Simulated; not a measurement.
**HfNCl (layers cut from the bulk crystal): G0W0 under other settings**

Aim: change settings of a G0W0 run on HfNCl (layers cut from the bulk crystal) and see what moves.

Main program and level: unnamed code; G0W0 on PBE, plane waves, PAW; PAW set soft_1.

In doubt: GW ran without a cut-off Coulomb interaction for the vacuum (step 4), so the values of those runs are not to be relied on.

## 1. The starting structure

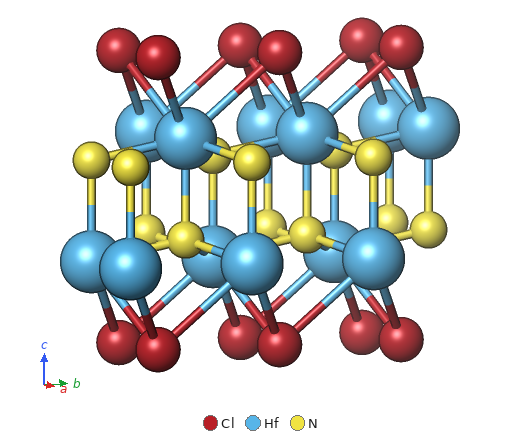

The starting structure, seen from the side, with the c axis up (chlorine red, hafnium blue, nitrogen yellow). 2×3×1 cells are drawn.

The cell holds 6 atoms: 2 Cl, 2 Hf and 2 N. Its edges and angles: a = 3.575 Å, b = 3.575 Å, c = 35.700 Å, α = 90.0°, β = 90.0°, γ = 120.0°. It derives from HfNCl. Vacuum lies along c.

The structure was relaxed with PBE-D3(BJ). The runs that relaxed it are not among those shown. Spin-orbit coupling is left out unless a step names it. The Coulomb interaction is cut off across the vacuum.

## 2. The base run: 3×3×1 mesh, 218 empty bands, screening to 39 eV, PAW set soft_1 files

Now the one-shot GW correction: screening in the RPA, then the self-energy of the levels asked for. This step takes PAW set soft_1 files.

Contents of input.yaml:

```yaml
crystal:
  lattice:
    - [3.5745666342, 0.0, 0.0]
    - [-1.7872833171, 3.0956655128, 0.0]
    - [0.0, 0.0, 35.7]
  atoms:
    - { symbol: Cl, position: [0.6085988833, 0.3914011167, 0.4126051116] }
    - { symbol: Hf, position: [0.9419322167, 0.0580677833, 0.4633982481] }
    - { symbol: "N", position: [0.27526555, 0.72473445, 0.4759285467] }
    - { symbol: "N", position: [0.9419322167, 0.0580677833, 0.5240714533] }
    - { symbol: Hf, position: [0.27526555, 0.72473445, 0.5366017519] }
    - { symbol: Cl, position: [0.6085988833, 0.3914011167, 0.5873948884] }
  periodic: [true, true, false]
kpoints:
  mp_grid: { grid: [3, 3, 1] }
hamiltonian:
  xc: pbe
  pseudopotentials: { kind: paw, paw: { folder: soft_1 } }
scf:
  occupations: { method: fixed }
gw:
  n_empty_bands: 218
  ecut_chi: 39.0
  qp_bands: [v2, c2]
  qp_kpoints: band_edges
  screening: { model: contour_deformation }
```

Command:

```sh
dft run input.yaml --threads 4 --pin off --max-ram 17510MiB --backend cpu --events-out ev --progress --plain --runs-dir out
```

Numbers of over 12 decimals in the logs are rounded to 6 here.

The program printed:

```text
Engine: dft, aarch64-unknown-linux-gnu
Pseudopotentials: kind: paw
Pseudopotential: Cl, paw, valence charge 7, recommended cutoff 420 eV (normal), soft_1/Cl.paw
Pseudopotential: Hf, paw, valence charge 26, recommended cutoff 420 eV (normal), soft_1/Hf.paw
Pseudopotential: N, paw, valence charge 5, recommended cutoff 420 eV (normal), soft_1/N.paw
Functional definition: PBE
  parameter kappa = 0.804
  parameter beta = 0.066725
  exchange = pbe_x(kappa = kappa, mu = beta*pi^2/3)
  correlation = pbe_c(beta = beta)
Crystal: 6 atoms, lattice volume = 395.044 Å³
Basis set: ecut = 420 eV, 7613 PW (Γ)
Bands: 46, of which v1, the nominal top of the filled ones, is band 38 counted from 1 (37 counted from 0)
Symmetry: 12 space group operations
Space group: P-3m1 (ITA 164), of the structure as read, at distance tolerance 7.3e-5 Å
k-points: 3 of 9
Non-local potential: Cl, projectors of the file, l = 0: 2, l = 1: 2, l = 2: 1
Non-local potential: Hf, projectors of the file, l = 0: 3, l = 1: 2, l = 2: 2, l = 3: 3
Non-local potential: N, projectors of the file, l = 0: 2, l = 1: 2, l = 2: 1
PAW form: soft (Blöchl's): semilocal exchange-correlation on the pseudo side does not see the compensation charge
PAW one-centre angular grid: Cl, 110 points (default); XC on 64 Gauss nodes
PAW one-centre angular grid: Hf, 590 points (default); XC on 64 Gauss nodes
PAW one-centre angular grid: N, 110 points (default); XC on 64 Gauss nodes
Initial density: superposition of atomic densities (neutral atoms: chi_scale 0, normalization atom)
Initial wavefunctions: pseudopotential atomic-orbital guess
Functional: x = pbe(κ = 0.804, μ = 0.219515), c = pbe(β = 0.066725)
SCF iter   1: F=—  HF=-34389.646875 eV  |F-HF|=—  |Δ(HF+E_count)|=         —  Δρ=7.14e-2  dr2=2.79e1  ethr=3.10e-3  ⟨swp⟩=6.7  Hψ=643  notcnv=0  defer=17
preconditioner: auto → Resta (q_TF=auto, 2.073 Å⁻¹)  ε∞=1.9  [insulator: Δε(μ)=2.886 eV  Ē_g=16.733 eV  n_scr=52 (ndim 8)  ℏωp=15.9 eV  f_vac=0.739  ε∞_Penn≈1.9  vacuum switching on, ρ_ref=2.0e-2 e/Å³]
SCF iter   2: F=—  HF=-34383.675021 eV  |F-HF|=—  |Δ(HF+E_count)|=    5.97e0  Δρ=4.19e-2  dr2=6.22e0  ethr=3.10e-3  ⟨swp⟩=4.7  Hψ=407  notcnv=0  defer=17
SCF iter   3: F=—  HF=-34382.381866 eV  |F-HF|=—  |Δ(HF+E_count)|=    1.29e0  Δρ=1.14e-2  dr2=3.91e-1  ethr=3.10e-3  ⟨swp⟩=4.0  Hψ=334  notcnv=0  defer=18
SCF iter   4: F=—  HF=-34382.358778 eV  |F-HF|=—  |Δ(HF+E_count)|=   2.31e-2  Δρ=3.54e-3  dr2=1.01e-1  ethr=5.14e-4  ⟨swp⟩=4.0  Hψ=305  notcnv=0  defer=18
SCF iter   5: F=—  HF=-34382.349361 eV  |F-HF|=—  |Δ(HF+E_count)|=   9.42e-3  Δρ=1.36e-3  dr2=9.10e-3  ethr=1.33e-4  ⟨swp⟩=4.0  Hψ=233  notcnv=0  defer=18
[...]
SCF iter  12: F=-34382.346174 eV  HF=-34382.346174 eV  |F-HF|=1.40e-9  |Δ(HF+E_count)|=   1.49e-7  Δρ=7.46e-7  dr2=1.68e-9  ethr=1.32e-10  ⟨swp⟩=21.7  Hψ=839  notcnv=0
SCF 1 converged in 12 iterations: F = -34382.346174 eV  dr2 = 1.68e-9
[...]
NSCF: frozen V_eff on 3 k-points
G₀W₀ screening: q 1/3
[... further progress lines ...]
NSCF: frozen V_eff on 1 k-points
SCF converged after 12 iterations
Free energy (F): -34382.346174 eV
Harris-Foulkes:  -34382.346174 eV  (|F-HF|=1.40e-9)
Internal energy: -34382.346174 eV  (E = F + TS)
E sigma→0 (E₀):  -34382.346174 eV
Fermi energy:    -6.705424 eV
--- Per-component energies (eV) ---
  E_band       = -1585.487443
  E_kinetic    = 1377.324169
  E_local      = -338379.771833  (includes V_loc(G=0)·N_el)
  E_nonlocal   = 255.980548
  E_hartree    = 168111.726700
  E_xc         = -867.746852
  E_vxc        = -894.507666  (∫ρ·V_xc dr)
  E_paw        = -16971.175091  (= ΣΔE_a)
  E_vpaw       = -167.977193  (= ΣTr[D̂ρ^β])
  E_aug_tail   = 0.002031  (compensation charges beyond the density's cutoff)
  E_ewald      = 152091.314154
  E_smearing   = -0.000000  (= −TS)
  E_closure    = -0.000000  (closes the sum)
  Σ components = -34382.346174   (vs F -34382.346174, Δ=0.00e0)
--- Band table (eV) ---
  k-point 0: bands = [... 34 lower, -7.9823, -7.9354, -7.9354, -6.7054, -3.1865, -3.1865, -2.7062, -2.0732, ... 4 higher]
  k-point 1: bands = [... 34 lower, -8.6275, -8.1757, -7.8170, -7.2104, -2.6737, -2.6437, -2.0791, -1.4879, ... 4 higher]
  k-point 2: bands = [... 34 lower, -8.8893, -7.9893, -7.9893, -6.8738, -4.3246, -3.1308, -1.3689, -1.3689, ... 4 higher]
  ° read free of the cell's end (the report's vacuum.weakly_bound_levels)
--- G₀W₀: contour deformation, 6 samples at zero and on the imaginary axis and 1 off it, 9 q-points, 218 empty bands' worth ---
  eigenvalues of the whole cell's RPA ε∞ on this k-mesh (on a slab, of 1 + 4πα/V) = 1.1928, 2.1790, 2.1790; static W/v taken at q = 0 is 0.574009
  gw.qp_kpoints: band_edges: 3 of 3 stored k-points solved, in 1 pass; an edge of the gap read off the rows below is read off those points alone
    ik  band        ε_KS         Σx   Σc(E_QP)       V_xc       Z   E_QP_lin       E_QP  E_QP is
     0    37     -7.9354   -21.8291     3.3110   -17.7776  0.7783    -8.6849    -8.6759  root
     0    38     -6.7054   -20.9111     2.9509   -17.9019  0.7820    -6.7638    -6.7638  root
     0    39     -3.1865   -10.9511    -4.3383   -16.6011  0.8008    -1.8479    -1.8748  root
     0    40     -3.1865   -10.9511    -4.3383   -16.6011  0.8008    -1.8479    -1.8748  root
     1    37     -7.8170   -21.9282     3.3514   -18.3492  0.7738    -8.0454    -8.0446  root
     1    38     -7.2104   -21.3712     3.1577   -18.0502  0.7777    -7.3740    -7.3736  root
     1    39     -2.6737   -11.2011    -3.8974   -16.4144  0.7984    -1.3314    -1.3578  root
     1    40     -2.6437   -11.8473    -4.2566   -17.4549  0.7953    -1.2613    -1.2928  root
     2    37     -7.9893   -21.5832     3.4222   -17.9083  0.7697    -8.2429    -8.2419  root
     2    38     -6.8738   -22.3594     3.3794   -18.9526  0.7787    -6.9013    -6.9013  root
     2    39     -4.3246   -11.6509    -3.4247   -16.2623  0.8062    -3.1203    -3.1379  root
     2    40     -3.1308   -11.0351    -4.1265   -16.4005  0.8005    -1.8667    -1.8920  root
```

Elapsed: 13 s, on 4 threads of Arm Neoverse V2, shared host; peak memory 1.2 GiB.

The column dr2 measures how far the density is from self-consistency, as an energy; F and HF (Harris–Foulkes) agree once it is small.

This step gave:

```yaml
bands_summed: 256
plane_waves_in_the_screening_matrix: 211
q_points_in_the_mesh: 9
g0w0_gap_on_the_mesh: 3.626 eV
k_of_the_valence_top: 0, 0, 0
k_of_the_conduction_bottom: 0.3333, 0.3333, 0
starting_gap_on_the_mesh: 2.381 eV
z_at_the_valence_top: 0.7820
z_at_the_conduction_bottom: 0.8062
least_direct_g0w0_gap_on_the_computed_points: 3.763 eV
```

The gap on the mesh goes from 2.38 eV to 3.63 eV, a correction of +1.25 eV. Between the two edge states, bare exchange in place of the xc potential would open the gap by 7.62 eV, and correlation takes back 6.38 eV.

## 3. Variant: taller cell

The cell differs from the one that the last finished run ended in (c 35.700 → 47.700 Å).

Contents of input.yaml:

```yaml
crystal:
  lattice:
    - [3.5745666342, 0.0, 0.0]
    - [-1.7872833171, 3.0956655128, 0.0]
    - [0.0, 0.0, 47.7]
  atoms:
    - { symbol: Cl, position: [0.6085988833, 0.3914011167, 0.4345912471] }
    - { symbol: Hf, position: [0.9419322167, 0.0580677833, 0.472606236] }
    - { symbol: "N", position: [0.27526555, 0.72473445, 0.4819842582] }
    - { symbol: "N", position: [0.9419322167, 0.0580677833, 0.5180157418] }
    - { symbol: Hf, position: [0.27526555, 0.72473445, 0.527393764] }
    - { symbol: Cl, position: [0.6085988833, 0.3914011167, 0.5654087529] }
  periodic: [true, true, false]
kpoints:
  mp_grid: { grid: [3, 3, 1] }
hamiltonian:
  xc: pbe
  pseudopotentials: { kind: paw, paw: { folder: soft_1 } }
scf:
  occupations: { method: fixed }
gw:
  n_empty_bands: 291
  ecut_chi: 39.0
  qp_bands: [v2, c2]
  qp_kpoints: band_edges
  screening: { model: contour_deformation }
```

The program printed:

```text
[...]
Crystal: 6 atoms, lattice volume = 527.832 Å³
Basis set: ecut = 420 eV, 10149 PW (Γ)
Bands: 46, of which v1, the nominal top of the filled ones, is band 38 counted from 1 (37 counted from 0)
[... 1 set-up line as in the run before ...]
[...]
k-points: 3 of 9
[...]
SCF iter   1: F=—  HF=-34389.653110 eV  |F-HF|=—  |Δ(HF+E_count)|=         —  Δρ=6.17e-2  dr2=2.79e1  ethr=3.10e-3  ⟨swp⟩=7.3  Hψ=682  notcnv=0  defer=15
[...]
SCF iter  11: F=-34382.346207 eV  HF=-34382.346207 eV  |F-HF|=4.51e-10  |Δ(HF+E_count)|=   8.60e-8  Δρ=1.85e-6  dr2=1.09e-8  ethr=1.32e-10  ⟨swp⟩=23.0  Hψ=857  notcnv=0
SCF 1 converged in 11 iterations: F = -34382.346207 eV  dr2 = 1.09e-8
[...]
NSCF: frozen V_eff on 3 k-points
G₀W₀ screening: q 1/3
[... further progress lines ...]
[...]
SCF converged after 11 iterations
Free energy (F): -34382.346207 eV
[...]
Internal energy: -34382.346207 eV  (E = F + TS)
E sigma→0 (E₀):  -34382.346207 eV
Fermi energy:    -6.705394 eV
[...]
--- Band table (eV) ---
  k-point 0: bands = [... 34 lower, -7.9823, -7.9354, -7.9354, -6.7054, -3.1865, -3.1865, -2.7062, -2.0732, ... 4 higher]
  k-point 1: bands = [... 34 lower, -8.6275, -8.1758, -7.8170, -7.2104, -2.6738, -2.6437, -2.0791, -1.4880, ... 4 higher]
  k-point 2: bands = [... 34 lower, -8.8893, -7.9893, -7.9893, -6.8739, -4.3246, -3.1308, -1.3689, -1.3689, ... 4 higher]
  ° read free of the cell's end (the report's vacuum.weakly_bound_levels)
[...]
bands read: the sum over 329 bands ends inside a degenerate multiplet in 1 slot, whose members it reads at an even weight; the widest, k=2: bands 329 to 330 (counted from 1) at 1/2 each
[...]
0    37     -7.9354   -21.8291     3.3108   -17.7776  0.7784    -8.6850    -8.6760  root
     0    38     -6.7054   -20.9110     2.9470   -17.9017  0.7822    -6.7677    -6.7676  root
     0    39     -3.1865   -10.9512    -4.3418   -16.6012  0.8009    -1.8516    -1.8783  root
     0    40     -3.1865   -10.9512    -4.3418   -16.6012  0.8009    -1.8516    -1.8783  root
     1    37     -7.8170   -21.9282     3.3496   -18.3492  0.7739    -8.0472    -8.0465  root
     1    38     -7.2104   -21.3712     3.1544   -18.0502  0.7779    -7.3773    -7.3770  root
     1    39     -2.6738   -11.2011    -3.9013   -16.4144  0.7985    -1.3354    -1.3617  root
     1    40     -2.6437   -11.8473    -4.2601   -17.4549  0.7953    -1.2650    -1.2963  root
     2    37     -7.9893   -21.5832     3.4192   -17.9084  0.7698    -8.2459    -8.2449  root
     2    38     -6.8739   -22.3594     3.3775   -18.9526  0.7788    -6.9032    -6.9032  root
     2    39     -4.3246   -11.6509    -3.4304   -16.2623  0.8062    -3.1263    -3.1436  root
     2    40     -3.1308   -11.0352    -4.1319   -16.4005  0.8005    -1.8722    -1.8974  root
```

Run time: 29 s. Hardware: 4 threads; peak memory 1.8 GiB.

The G0W0 gap on the mesh is 3.624 eV.

Against the base:

| setting | base | variant |
| --- | --- | --- |
| empty bands | 218 | 291 |
| cell height (Å) | 35.7 | 47.7 |

| quantity | variant | base |
| --- | --- | --- |
| starting gap on the mesh | 2.381 | 2.381 |
| G0W0 gap on the mesh | 3.624 | 3.626 |
| least direct G0W0 gap on the computed points | 3.760 | 3.763 |
| Z at the valence top | 0.782 | 0.782 |
| Z at the conduction bottom | 0.806 | 0.806 |

## 4. Variant: repeated sheets, Coulomb interaction not cut

The cell differs from the one that the last finished run ended in (c 47.700 → 30.200 Å).

Contents of input.yaml:

```yaml
crystal:
  lattice:
    - [3.5745666342, 0.0, 0.0]
    - [-1.7872833171, 3.0956655128, 0.0]
    - [0.0, 0.0, 30.2]
  atoms:
    - { symbol: Cl, position: [0.6085988833, 0.3914011167, 0.396688824] }
    - { symbol: Hf, position: [0.9419322167, 0.0580677833, 0.4567323661] }
    - { symbol: "N", position: [0.27526555, 0.72473445, 0.4715446728] }
    - { symbol: "N", position: [0.9419322167, 0.0580677833, 0.5284553272] }
    - { symbol: Hf, position: [0.27526555, 0.72473445, 0.5432676339] }
    - { symbol: Cl, position: [0.6085988833, 0.3914011167, 0.603311176] }
  periodic: [true, true, true]
kpoints:
  mp_grid: { grid: [3, 3, 1] }
hamiltonian:
  xc: pbe
  pseudopotentials: { kind: paw, paw: { folder: soft_1 } }
scf:
  occupations: { method: fixed }
gw:
  n_empty_bands: 184
  ecut_chi: 39.0
  qp_bands: [v2, c2]
  qp_kpoints: band_edges
  screening: { model: contour_deformation }
```

The program printed:

```text
[...]
Crystal: 6 atoms, lattice volume = 334.183 Å³
Basis set: ecut = 420 eV, 6443 PW (Γ)
Bands: 46, of which v1, the nominal top of the filled ones, is band 38 counted from 1 (37 counted from 0)
[... 1 set-up line as in the run before ...]
[...]
k-points: 3 of 9
[...]
SCF iter   1: F=—  HF=-34389.641267 eV  |F-HF|=—  |Δ(HF+E_count)|=         —  Δρ=7.77e-2  dr2=2.79e1  ethr=3.10e-3  ⟨swp⟩=6.0  Hψ=548  notcnv=0  defer=15
[...]
SCF iter  10: F=-34382.346205 eV  HF=-34382.346205 eV  |F-HF|=8.83e-9  |Δ(HF+E_count)|=   4.74e-7  Δρ=4.33e-6  dr2=6.26e-8  ethr=1.32e-10  ⟨swp⟩=15.3  Hψ=792  notcnv=0
SCF 1 converged in 10 iterations: F = -34382.346205 eV  dr2 = 6.26e-8
[...]
G₀W₀ screening: q 1/3
[... further progress lines ...]
[...]
SCF converged after 10 iterations
Free energy (F): -34382.346205 eV
[...]
Internal energy: -34382.346205 eV  (E = F + TS)
E sigma→0 (E₀):  -34382.346205 eV
Fermi energy:    -1.646432 eV
[...]
--- Band table (eV) ---
  k-point 0: bands = [... 34 lower, -2.9234, -2.8765, -2.8765, -1.6464, 1.8723, 1.8723, 2.3527, 2.9857, ... 4 higher]
  k-point 1: bands = [... 34 lower, -3.5686, -3.1168, -2.7581, -2.1515, 2.3852, 2.4151, 2.9798, 3.5709, ... 4 higher]
  k-point 2: bands = [... 34 lower, -3.8303, -2.9304, -2.9304, -1.8149, 0.7343, 1.9281, 3.6900, 3.6900, ... 4 higher]
[...]
0    37     -2.8765   -21.8597     3.3796   -17.7776  0.7769    -3.5870    -3.5790  root
     0    38     -1.6464   -20.9901     3.0476   -17.9017  0.7809    -1.6873    -1.6873  root
     0    39      1.8723   -10.9316    -4.3353   -16.6012  0.7995     3.2347     3.2066  root
     0    40      1.8723   -10.9316    -4.3353   -16.6012  0.7995     3.2347     3.2066  root
     1    37     -2.7581   -21.9640     3.4366   -18.3492  0.7726    -2.9368    -2.9363  root
     1    38     -2.1515   -21.4377     3.2507   -18.0502  0.7766    -2.2884    -2.2881  root
     1    39      2.3852   -11.1740    -3.9002   -16.4144  0.7972     3.7531     3.7254  root
     1    40      2.4151   -11.8161    -4.2573   -17.4549  0.7940     3.8299     3.7967  root
     2    37     -2.9304   -21.6346     3.5105   -17.9085  0.7685    -3.1468    -3.1460  root
     2    38     -1.8149   -22.3877     3.4676   -18.9526  0.7777    -1.7824    -1.7824  root
     2    39      0.7343   -11.6312    -3.4256   -16.2624  0.8049     1.9581     1.9399  root
     2    40      1.9281   -11.0184    -4.1238   -16.4005  0.7992     3.2121     3.1864  root
```

Elapsed: 11 s, on 4 threads; peak memory 1 GiB; 40 s of CPU time.

Against the base:

| setting | base | variant |
| --- | --- | --- |
| empty bands | 218 | 184 |
| cell height (Å) | 35.7 | 30.2 |
| Coulomb cut-off | across the vacuum | none |

| quantity | variant | base |
| --- | --- | --- |
| starting gap on the mesh | 2.381 | 2.381 |
| G0W0 gap on the mesh | 3.627 | 3.626 |
| least direct G0W0 gap on the computed points | 3.722 | 3.763 |
| Z at the valence top | 0.781 | 0.782 |
| Z at the conduction bottom | 0.805 | 0.806 |

## 5. Summary of results

```json
{
 "base": "3.63 eV, 13 s",
 "taller cell": "3.62 eV, 29 s",
 "repeated sheets, Coulomb interaction not cut": "3.63 eV, 11 s"
}
```

What this shows: Taller cell: the gap moves by −0.002 eV and the time by a factor of 2.2. The variant differs from the base in empty bands and cell height together, so the change can't be laid to one of them. Repeated sheets, Coulomb interaction not cut: the gap moves by +0.001 eV; such settings are too crude to quote. The variant differs from the base in empty bands, cell height and Coulomb cut-off together, so the change can't be laid to one of them. All runs here use a coarse mesh and modest cutoffs; they test settings and are not final values. Mesh or cutoff lie under what a gap needs, so these runs test behaviour and cost; their gaps are not to be quoted. The mesh in the plane is coarse for a sheet; gap and any exciton binding can still move on denser ones. The many-body steps are scalar-relativistic: spin-orbit coupling is not in them.

[Paths, hosts, dates, memory and timing lines, banners, echoed tables and standing remarks are left out of the program output.]

[Logs are printed without paths, hosts, clocks, repeated set-up lines and the standing remarks that a program may print on its own settings, such as how far it seeks lower states.]

[Runs of the session that timed out or met a known fault of the program may be left out.]

[Cells called generated may have been cut or substituted from an entry of the Crystallography Open Database or the Materials Project.]

[Hosts, paths, dates, database ids (printed as entryN), source tags and the programs' standing remarks are cut or masked in the printed files.]
